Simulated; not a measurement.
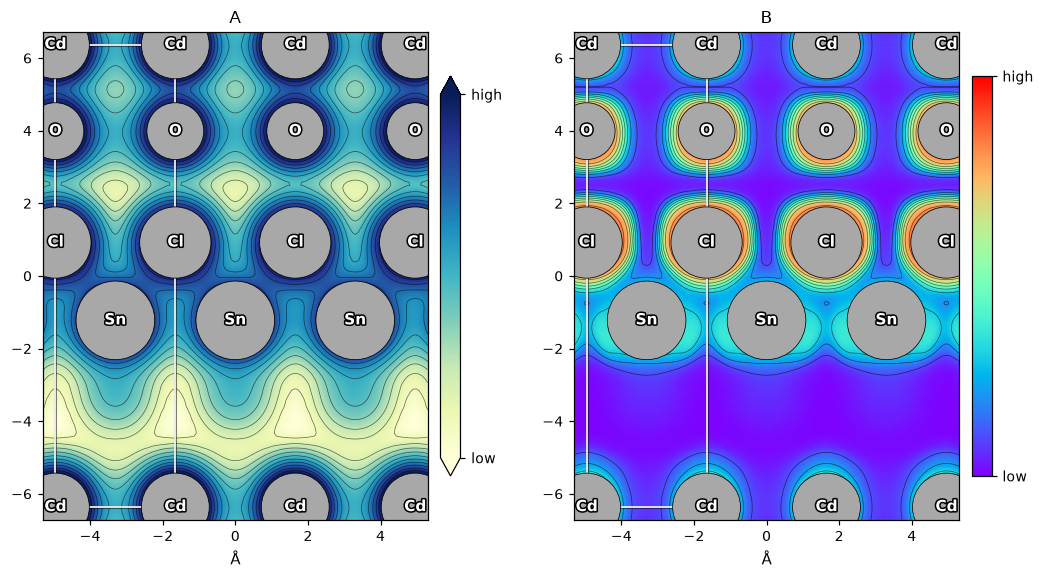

Cd2SnCl2O2: 2 fields on the (100) plane of the conventional cell, with unlabelled colour scales. Grey discs cover the atomic cores.

Space group P-4m2; a structure generated by program, which may or may not match a known phase.

All numbers below come from DFT PBE+D3(BJ), scalar-relativistic, plane waves, PAW.

Which field does each panel show? The fields are: electron localisation function and valence pseudo-density.

Panel A: valence pseudo-density. Panel B: electron localisation function. From the grid: Sn–Cl (2.71 Å): ρ at the midpoint is about 0.31 e/Å³; the ELF peaks at about 0.85 in the valence shell of Cl, 0.7 Å from its nucleus, and drops to about 0.25 between the two atoms: no localised pair shows between them.

Run time: the PBE+D3(BJ) cell relaxation behind this (7 atoms in its input) needed 4.1 min (wall time) on one thread of Intel Xeon at 2.7 GHz, with a peak memory of 0.7 GiB. The host was shared with other jobs. The program was a development build.
